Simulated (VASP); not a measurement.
# Lattice of Ta3Sb across functionals and dispersion corrections, part 2 of 3

Aim: relax Ta3Sb at several levels and hold each cell against experiment. The start is a cell from a database of measured crystal structures.

VASP 6.6.1, plane waves and PAW; the level of theory is named at each step.

Still holding for the runs below: The k-mesh is coarse for a metal.

So far. Step 2 (Relaxation with LDA): It ends with forces that vanish by symmetry and a pressure of -0.01 GPa. The volume lies -3.0 % from that of the database's start, which holds the thermal and zero-point expansion of its experiment. The conventional cell has a = 5.212 Å.

## 3. Relaxation with PBEsol

This step: PBEsol; plane waves and PAW (Ta_pv, Sb) (VASP 6.6.1).

PBEsol restores the gradient expansion of exchange and is tuned for the cells of solids.

File INCAR:

```
SYSTEM = Ta3Sb
PREC = Accurate
ENCUT = 520
EDIFF = 1E-06
NELM = 100
ISMEAR = -1
SIGMA = 0.05
LREAL = .FALSE.
ALGO = Normal
GGA = PS
NBANDS = 47
LASPH = .TRUE.
LORBIT = 11
LWAVE = .FALSE.
LCHARG = .FALSE.
KPAR = 8
IBRION = 2
NSW = 60
ISIF = 3
EDIFFG = -0.01
```

File POSCAR:

```
Ta3Sb
1.0
    5.2650000000      0.0000000000      0.0000000000
    0.0000000000      5.2650000000      0.0000000000
    0.0000000000      0.0000000000      5.2650000000
Ta Sb
6 2
Direct
    0.2500000000      0.0000000000      0.5000000000
    0.5000000000      0.7500000000      0.0000000000
    0.7500000000      0.0000000000      0.5000000000
    0.5000000000      0.2500000000      0.0000000000
    0.0000000000      0.5000000000      0.7500000000
    0.0000000000      0.5000000000      0.2500000000
    0.0000000000      0.0000000000      0.0000000000
    0.5000000000      0.5000000000      0.5000000000
```

File KPOINTS:

```
Automatic mesh
0
Gamma
4 4 4
0 0 0
```

The projector-augmented-wave data sets are Ta_pv and Sb (PBE family, release 64).

Started as:

```bash
> mpirun -np 8 vasp_std
```

Output:

```text
[banner, memory and clock lines left out]
running    8 mpi-ranks, on    1 nodes
 distrk:  each k-point on    1 cores,    8 groups
 distr:  one band on    1 cores,    1 groups

 POSCAR found type information on POSCAR TaSb
 POSCAR found :  2 types and       8 ions
 [... a notice as in an earlier step ...]

 [... a notice as in an earlier step ...]

 LDA part: xc-table for (Slater+PW92), standard interpolation
 POSCAR, INCAR and KPOINTS ok, starting setup
 FFT: planning ... GRIDC
 FFT: planning ... GRID_SOFT
 FFT: planning ... GRID
 WAVECAR not read
 entering main loop
       N       E                     dE             d eps       ncg     rms          rms(c)
DAV:   1     0.752383728641E+03    0.75238E+03   -0.39630E+04   948   0.160E+03
DAV:   2    -0.461021432920E+02   -0.79849E+03   -0.77974E+03  1026   0.467E+02
DAV:   3    -0.875393350727E+02   -0.41437E+02   -0.39634E+02  1216   0.905E+01
DAV:   4    -0.886751336742E+02   -0.11358E+01   -0.11264E+01  1160   0.142E+01
DAV:   5    -0.887064708353E+02   -0.31337E-01   -0.31301E-01  1233   0.236E+00    0.349E+01
DAV:   6    -0.863748192355E+02    0.23317E+01   -0.28386E+00  1096   0.935E+00    0.172E+01
DAV:   7    -0.856408728314E+02    0.73395E+00   -0.20692E+00  1100   0.759E+00    0.126E+00
DAV:   8    -0.856267207812E+02    0.14152E-01   -0.91573E-02  1169   0.140E+00    0.481E-01
DAV:   9    -0.856261375892E+02    0.58319E-03   -0.41163E-03  1138   0.276E-01    0.201E-01
DAV:  10    -0.856261148685E+02    0.22721E-04   -0.31243E-04  1169   0.927E-02    0.524E-02
DAV:  11    -0.856261165126E+02   -0.16441E-05   -0.27480E-05  1138   0.254E-02    0.114E-02
DAV:  12    -0.856261134809E+02    0.30317E-05   -0.30857E-06   880   0.902E-03    0.294E-03
DAV:  13    -0.856261137259E+02   -0.24505E-06   -0.32915E-07   666   0.279E-03
   1 F= -.85626114E+02 E0= -.85618110E+02  d E =-.856261E+02
 curvature:   0.00 expect dE= 0.000E+00 dE for cont linesearch  0.000E+00
 trial: gam= 0.00000 g(F)=  0.398E-50 g(S)=  0.106E+00 ort = 0.000E+00 (trialstep = 0.100E+01)
 search vector abs. value=  0.106E+00
 bond charge predicted
       N       E                     dE             d eps       ncg     rms          rms(c)
DAV:   1    -0.862901998943E+02   -0.66409E+00   -0.24679E+01   948   0.352E+01    0.765E+00
DAV:   2    -0.856997672005E+02    0.59043E+00   -0.11450E+00   954   0.639E+00    0.295E+00
DAV:   3    -0.855574313932E+02    0.14234E+00   -0.53121E-01  1084   0.418E+00    0.990E-01
DAV:   4    -0.855577377061E+02   -0.30631E-03   -0.44996E-02  1054   0.858E-01    0.315E-01
DAV:   5    -0.855553590418E+02    0.23787E-02   -0.16570E-02  1078   0.748E-01    0.304E-01
DAV:   6    -0.855555459917E+02   -0.18695E-03   -0.16188E-03  1099   0.203E-01    0.579E-02
DAV:   7    -0.855554939892E+02    0.52003E-04   -0.41488E-04  1093   0.105E-01    0.259E-02
DAV:   8    -0.855554924985E+02    0.14907E-05   -0.18036E-05  1154   0.202E-02    0.128E-02
DAV:   9    -0.855554925504E+02   -0.51908E-07   -0.28835E-06   898   0.745E-03
   2 F= -.85555493E+02 E0= -.85546606E+02  d E =0.706212E-01
 trial-energy change:    0.070621  1 .order    0.073324   -0.105551    0.252199
 step:   0.3046(harm=  0.2950)  dis= 0.00000  next Energy=   -85.642268 (dE=-0.162E-01)
 bond charge predicted
       N       E                     dE             d eps       ncg     rms          rms(c)
DAV:   1    -0.860024562587E+02   -0.44696E+00   -0.12346E+01   956   0.255E+01    0.525E+00
DAV:   2    -0.857101834370E+02    0.29227E+00   -0.55697E-01   940   0.438E+00    0.204E+00
DAV:   3    -0.856436035532E+02    0.66580E-01   -0.26279E-01  1079   0.286E+00    0.633E-01
DAV:   4    -0.856431484623E+02    0.45509E-03   -0.18145E-02  1033   0.545E-01    0.186E-01
DAV:   5    -0.856424529869E+02    0.69548E-03   -0.56648E-03  1100   0.442E-01    0.200E-01
DAV:   6    -0.856425231313E+02   -0.70144E-04   -0.79995E-04  1125   0.137E-01    0.418E-02
DAV:   7    -0.856424925704E+02    0.30561E-04   -0.21882E-04  1121   0.734E-02    0.164E-02
DAV:   8    -0.856424934330E+02   -0.86259E-06   -0.81945E-06   988   0.132E-02
   3 F= -.85642493E+02 E0= -.85634321E+02  d E =-.163797E-01
 curvature:  -0.15 expect dE=-0.489E-05 dE for cont linesearch -0.489E-05
 trial: gam=-0.01740 g(F)=  0.743E-50 g(S)=  0.331E-04 ort = 0.187E-02 (trialstep = 0.861E+00)
 search vector abs. value=  0.105E-07
 reached required accuracy - stopping structural energy minimisation
```

Wall time 63 s (8 MPI ranks of Intel Xeon Platinum 8488C (Sapphire Rapids), shared host); peak memory 2.4 GiB; 7.2 min of CPU time.

Parts of OUTCAR (step 3):

```text
 Found     10 irreducible k-points:

   NELECT =      76.0000    total number of electrons

 E-fermi :   7.8416

 k-point     1 :       0.0000    0.0000    0.0000
  band No.  band energies     occupation
    ...
     34       6.7881      2.00000
     35       6.7881      2.00000
     36       6.7881      2.00000
     37       7.5521      1.99391
     38       7.5521      1.99391
     39       8.0565      0.02686
     40      10.5787      0.00000
     41      10.5787      0.00000
     42      10.5787      0.00000
     43      10.6350      0.00000
    ...

 k-point     2 :       0.2500    0.0000    0.0000
  band No.  band energies     occupation
    ...
     34       6.6830      2.00000
     35       6.6830      2.00000
     36       6.7523      2.00000
     37       7.4981      1.99793
     38       7.5208      1.99674
     39       9.0746      0.00000
     40       9.2590      0.00000
     41      10.2215      0.00000
     42      10.2215      0.00000
     43      10.6884      0.00000
    ...

  Total       -0.0427937     -0.0427937     -0.0427937     -0.0000000      0.0000000      0.0000000
  in kB       -0.4760908     -0.4760908     -0.4760908     -0.0000000      0.0000000      0.0000000
  external PRESSURE =      -0.4760908 kB  Pullay stress =       0.0000000 kB

  energy-cutoff  :      520.00
  volume of cell :      144.01
      direct lattice vectors                 reciprocal lattice vectors
     5.241636770  0.000000000  0.000000000     0.190780102  0.000000000  0.000000000
    -0.000000000  5.241636770  0.000000000     0.000000000  0.190780102 -0.000000000
    -0.000000000  0.000000000  5.241636770    -0.000000000 -0.000000000  0.190780102

 POSITION                                       TOTAL-FORCE (eV/Angst)
 -----------------------------------------------------------------------------------
      1.31041      0.00000      2.62082         0.000000      0.000000     -0.000000
      2.62082      3.93123      0.00000         0.000000      0.000000      0.000000
      3.93123      0.00000      2.62082        -0.000000     -0.000000     -0.000000
      2.62082      1.31041      0.00000        -0.000000     -0.000000      0.000000
     -0.00000      2.62082      3.93123        -0.000000      0.000000      0.000000
     -0.00000      2.62082      1.31041        -0.000000      0.000000     -0.000000
      5.24164      0.00000      0.00000         0.000000      0.000000      0.000000
      2.62082      2.62082      2.62082         0.000000      0.000000      0.000000
 -----------------------------------------------------------------------------------
    total drift:                               -0.000000     -0.000000      0.000000

  FREE ENERGIE OF THE ION-ELECTRON SYSTEM (eV)
  ---------------------------------------------------
  free  energy   TOTEN  =       -85.6424934330 eV

  energy  without entropy=      -85.6261480126  energy(sigma->0) =      -85.63432072

 total charge
# of ion       s       p       d       tot
------------------------------------------
    1        0.327   6.163   2.471   8.961
    2        0.327   6.163   2.471   8.961
    3        0.327   6.163   2.471   8.961
    4        0.327   6.163   2.471   8.961
    5        0.327   6.163   2.471   8.961
    6        0.327   6.163   2.471   8.961
    7        1.046   1.373   0.127   2.545
    8        1.046   1.373   0.127   2.545
--------------------------------------------------
tot          4.054  39.723  15.080  58.856

[... 9 parts as in an earlier step ...]

[... 5 further parts left out ...]
```

CONTCAR:

```
Ta3Sb
   1.00000000000000
     5.2416367704306355    0.0000000000000000    0.0000000000000000
    -0.0000000000000000    5.2416367704306355    0.0000000000000000
    -0.0000000000000000    0.0000000000000000    5.2416367704306355
  Ta              Sb
     6     2
Direct
     0.2500000000000000    0.0000000000000000    0.5000000000000000
     0.5000000000000000    0.7500000000000000    0.0000000000000000
     0.7500000000000000    0.0000000000000000    0.5000000000000000
     0.5000000000000000    0.2500000000000000    0.0000000000000000
     0.0000000000000000    0.5000000000000000    0.7500000000000000
     0.0000000000000000    0.5000000000000000    0.2500000000000000
     1.0000000000000000    0.0000000000000000    0.0000000000000000
     0.5000000000000000    0.5000000000000000    0.5000000000000000
```

The PAW data sets were made with PBE, which is usual practice but a small mismatch for other functionals.

Step by step:

| step | energy less that of the first step (eV) | largest force (eV/Å) | pressure (GPa) | volume (Å³) |
| --- | --- | --- | --- | --- |
| 1 | 0.0000 | 0.0000 | -2.65 | 145.95 |
| 2 | 0.0706 | 0.0000 | 6.62 | 139.66 |
| 3 | -0.0164 | 0.0000 | -0.05 | 144.01 |

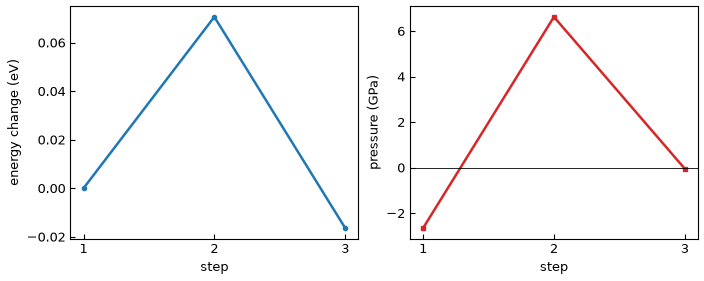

Energy and pressure along the relaxation.

| conventional cell, symmetrised | before | after | change |
| --- | --- | --- | --- |
| a (Å) | 5.265 | 5.242 | -0.4 % |
| b (Å) | 5.265 | 5.242 | -0.4 % |
| c (Å) | 5.265 | 5.242 | -0.4 % |
| volume (Å³/atom) | 18.24 | 18.00 | -1.3 % |

Final coordinates:

```cif
data_structure
_symmetry_space_group_name_H-M 'P 1'
_symmetry_Int_Tables_number 1
_cell_length_a 5.2416
_cell_length_b 5.2416
_cell_length_c 5.2416
_cell_angle_alpha 90.000
_cell_angle_beta 90.000
_cell_angle_gamma 90.000
_cell_volume 144.01
loop_
_atom_site_label
_atom_site_type_symbol
_atom_site_fract_x
_atom_site_fract_y
_atom_site_fract_z
_atom_site_occupancy
Ta1 Ta 0.25000 0.00000 0.50000 1
Ta2 Ta 0.50000 0.75000 0.00000 1
Ta3 Ta 0.75000 0.00000 0.50000 1
Ta4 Ta 0.50000 0.25000 0.00000 1
Ta5 Ta 0.00000 0.50000 0.75000 1
Ta6 Ta 0.00000 0.50000 0.25000 1
Sb7 Sb 0.00000 0.00000 0.00000 1
Sb8 Sb 0.50000 0.50000 0.50000 1
```

This step gave:

- free energy (TOTEN): -85.6425 eV
- energy at zero smearing: -85.6343 eV
- Fermi energy: 7.842 eV
- pressure: -0.04761 GPa
- SCF cycles over all ionic steps: 30

It ends at 18.00 Å³/atom, -1.3 % from the start, with -0.05 GPa left. The conventional cell has a = 5.242 Å.

## 4. Relaxation with r2SCAN

This step: r2SCAN; plane waves and PAW (Ta_pv, Sb) (VASP 6.6.1).

r2SCAN adds the kinetic-energy density, costs more than a GGA and is run with LASPH.

INCAR, as its differences from that of step 3:

```diff
@@ -9,5 +9,5 @@
 ALGO = Normal
-GGA = PS
+METAGGA = R2SCAN
+LASPH = .TRUE.
 NBANDS = 47
-LASPH = .TRUE.
 LORBIT = 11
```

POSCAR is that of step 3.

KPOINTS is that of step 3.

Started as:

```bash
> mpirun -np 8 vasp_std
```

Output:

```text
[banner, memory and clock lines left out]
running    8 mpi-ranks, on    1 nodes
[...]
[... a notice as in an earlier step ...]

 [... a notice as in an earlier step ...]

 LDA part: xc-table for (None), standard interpolation
 POSCAR, INCAR and KPOINTS ok, starting setup
[...]
entering main loop
       N       E                     dE             d eps       ncg     rms          rms(c)
DAV:   1     0.505293623794E+03    0.50529E+03   -0.41098E+04   948   0.166E+03
DAV:   2    -0.319899702149E+03   -0.82519E+03   -0.80578E+03  1026   0.483E+02
DAV:   3    -0.362987145546E+03   -0.43087E+02   -0.41210E+02  1209   0.941E+01
DAV:   4    -0.364187447983E+03   -0.12003E+01   -0.11886E+01  1160   0.149E+01
[...]
DAV:  12    -0.344144885754E+03    0.23632E-04   -0.15576E-05  1216   0.172E-02    0.163E-02
DAV:  13    -0.344144878131E+03    0.76233E-05   -0.89384E-07   696   0.623E-03    0.496E-03
DAV:  14    -0.344144877718E+03    0.41227E-06   -0.40399E-07   680   0.336E-03
[...]
2 F= -.34413393E+03 E0= -.34412760E+03  d E =0.109517E-01
 trial-energy change:    0.010952  1 .order    0.010651   -0.016719    0.038020
 step:   0.2985(harm=  0.3054)  dis= 0.00000  next Energy=  -344.147365 (dE=-0.249E-02)
[...]
N       E                     dE             d eps       ncg     rms          rms(c)
DAV:   1    -0.344198381818E+03   -0.64456E-01   -0.18881E+00   948   0.995E+00    0.201E+00
DAV:   2    -0.344157552118E+03    0.40830E-01   -0.86088E-02   954   0.175E+00    0.795E-01
DAV:   3    -0.344147443154E+03    0.10109E-01   -0.42087E-02  1055   0.113E+00    0.281E-01
DAV:   4    -0.344147387860E+03    0.55294E-04   -0.27944E-03  1046   0.219E-01    0.875E-02
DAV:   5    -0.344147324200E+03    0.63660E-04   -0.95381E-04  1100   0.186E-01    0.914E-02
DAV:   6    -0.344147336905E+03   -0.12705E-04   -0.74052E-05  1100   0.434E-02    0.290E-02
DAV:   7    -0.344147342969E+03   -0.60638E-05   -0.84915E-06  1034   0.144E-02    0.914E-03
DAV:   8    -0.344147340981E+03    0.19878E-05   -0.25797E-06   876   0.679E-03    0.506E-03
DAV:   9    -0.344147341027E+03   -0.46000E-07   -0.30721E-07   589   0.309E-03
   3 F= -.34414734E+03 E0= -.34414087E+03  d E =-.246331E-02
[...]
reached required accuracy - stopping structural energy minimisation
```

It took 2.8 min on 8 MPI ranks; peak memory 2.5 GiB; 21 min of CPU time.

OUTCAR, selected parts (step 4):

```text
  Total        0.0064725      0.0064725      0.0064725     -0.0000000     -0.0000000      0.0000000
  in kB        0.0706861      0.0706861      0.0706861     -0.0000000     -0.0000000      0.0000000
  external PRESSURE =       0.0706861 kB  Pullay stress =       0.0000000 kB

 POSITION                                       TOTAL-FORCE (eV/Angst)
 -----------------------------------------------------------------------------------
      1.31853     -0.00000      2.63706         0.000000     -0.000000      0.000000
      2.63706      3.95558      0.00000         0.000000      0.000000      0.000000
      3.95558     -0.00000      2.63706        -0.000000      0.000000     -0.000000
      2.63706      1.31853      0.00000        -0.000000     -0.000000     -0.000000
      0.00000      2.63706      3.95558         0.000000     -0.000000     -0.000000
     -0.00000      2.63706      1.31853        -0.000000     -0.000000     -0.000000
      0.00000     -0.00000      0.00000        -0.000000     -0.000000     -0.000000
      2.63706      2.63706      2.63706        -0.000000     -0.000000     -0.000000
 -----------------------------------------------------------------------------------
    total drift:                               -0.000000     -0.000000      0.000000

  FREE ENERGIE OF THE ION-ELECTRON SYSTEM (eV)
  ---------------------------------------------------
  free  energy   TOTEN  =      -344.1473410268 eV

  energy  without entropy=     -344.1343933391  energy(sigma->0) =     -344.14086718

[... 2 parts as in an earlier step ...]

[... 2 further parts left out ...]
[key lines of the parts left out:]
E-fermi :   7.7315
```

The steps of the relaxation:

| step | energy less that of the first step (eV) | largest force (eV/Å) | pressure (GPa) | volume (Å³) |
| --- | --- | --- | --- | --- |
| 1 | 0.0000 | 0.0000 | 1.06 | 145.95 |
| 2 | 0.0110 | 0.0000 | -2.36 | 148.50 |
| 3 | -0.0025 | 0.0000 | 0.01 | 146.71 |

| conventional cell, symmetrised | before | after | change |
| --- | --- | --- | --- |
| a (Å) | 5.265 | 5.274 | +0.2 % |
| b (Å) | 5.265 | 5.274 | +0.2 % |
| c (Å) | 5.265 | 5.274 | +0.2 % |
| volume (Å³/atom) | 18.24 | 18.34 | +0.5 % |

The relaxed structure:

```cif
data_structure
_symmetry_space_group_name_H-M 'P 1'
_symmetry_Int_Tables_number 1
_cell_length_a 5.2741
_cell_length_b 5.2741
_cell_length_c 5.2741
_cell_angle_alpha 90.000
_cell_angle_beta 90.000
_cell_angle_gamma 90.000
_cell_volume 146.71
loop_
_atom_site_label
_atom_site_type_symbol
_atom_site_fract_x
_atom_site_fract_y
_atom_site_fract_z
_atom_site_occupancy
Ta1 Ta 0.25000 0.00000 0.50000 1
Ta2 Ta 0.50000 0.75000 0.00000 1
Ta3 Ta 0.75000 0.00000 0.50000 1
Ta4 Ta 0.50000 0.25000 0.00000 1
Ta5 Ta 0.00000 0.50000 0.75000 1
Ta6 Ta 0.00000 0.50000 0.25000 1
Sb7 Sb 0.00000 0.00000 0.00000 1
Sb8 Sb 0.50000 0.50000 0.50000 1
```

It ends at 18.34 Å³/atom, +0.5 % from the start, with 0.01 GPa left. The conventional cell has a = 5.274 Å.

[end of part 2 of 3]

[Lines on the potential files, build, host, timing and source positions are cut from VASP's logs without a mark.]

[Logs are printed without paths, hosts, clocks, repeated set-up lines and the standing remarks that a program may print on its own settings, such as how far it seeks lower states.]

[Hosts, paths, dates, database ids (printed as entryN), source tags and the programs' standing remarks are cut or masked in the printed files.]

[A measured line is paired with the nearest computed mode of its activity, which favours agreement.]

[In band tables of VASP the shares of atoms and orbitals are scaled to a sum of 1 inside the atoms' spheres.]
